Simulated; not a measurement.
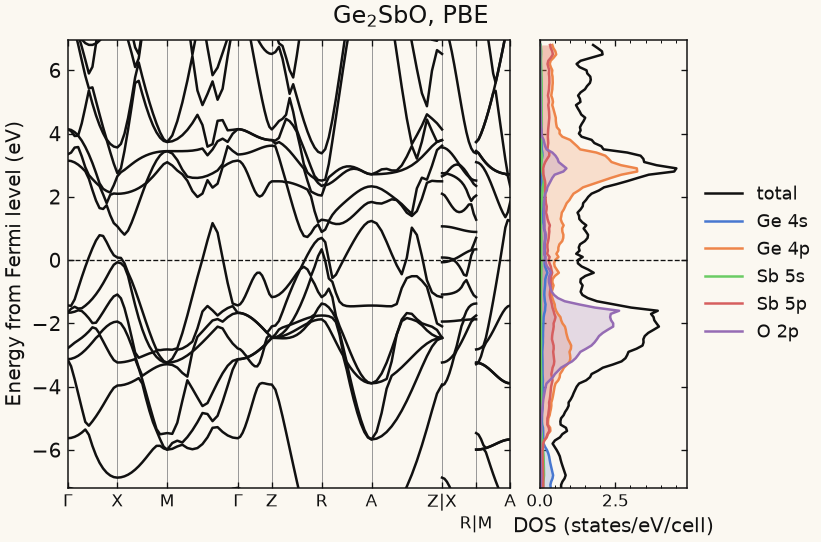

Band structure and density of states. Energies are counted from the Fermi level. The partial curves are projected on Löwdin-orthogonalised atomic shells.

This input was run:

```
crystal:
  lattice:
    - [3.7991867396, 0.0, 0.0]
    - [0.0, 3.7991867396, 0.0]
    - [0.0, 0.0, 5.5550920721]
  atoms:
    - { symbol: Ge, position: [0.0, 0.0, 0.5] }
    - { symbol: Ge, position: [0.5, 0.5, 0.0] }
    - { symbol: Sb, position: [0.5, 0.5, 0.5] }
    - { symbol: O, position: [0.0, 0.0, 0.0] }
basis:
  ecutwfc: 420
kpoints:
  mp_grid: { grid: [12, 12, 8] }
  band_path:
    path:
      - [[0.0, 0.0, 0.0], [0.0, 0.5, 0.0], [0.5, 0.5, 0.0], [0.0, 0.0, 0.0], [0.0, 0.0, 0.5], [0.0, 0.5, 0.5], [0.5, 0.5, 0.5], [0.0, 0.0, 0.5]]
      - [[0.0, 0.5, 0.0], [0.0, 0.5, 0.5]]
      - [[0.5, 0.5, 0.0], [0.5, 0.5, 0.5]]
    npoints: 14
hamiltonian:
  xc: pbe
scf:
  occupations: { method: gaussian, width: 0.1 }
  n_extra_bands: 10
output:
  forces: true
  stress: true
  eigenvalues: true
  populations: true
  dos: { projected: true, de: 0.02, nscf_kmesh: { grid: [15, 15, 10] } }
  bader: true
  write_density: true
  write_potential: true
  elf: true
  volumetric_format: npy
```

Launched with:
```bash
dft run input.yaml --threads 1 --pin off --max-ram 2560MiB --backend cpu --events-out ev --progress --plain --runs-dir out
```

Question: Is there a gap at the Fermi level?

Answer: A metal: 2 bands cross the Fermi level along this path.

Question: What is the density of states at the Fermi level?

Answer: The density of states at the Fermi level is about 1.3 per eV and cell (mean within 0.25 eV), or 0.33 per atom.

The structure is an invented one, so it need not be a known or stable phase. The electron count is odd and the run has no spin polarisation, so a magnetic state may lie lower.

Cost: the PBE single point behind this (4 atoms in its input) took 1.9 min of wall time on one thread of Intel Xeon Platinum 8259CL (Skylake/Cascade Lake), with a peak memory of 0.71 GiB. The host was shared, so the time is rough. The program was a development build.
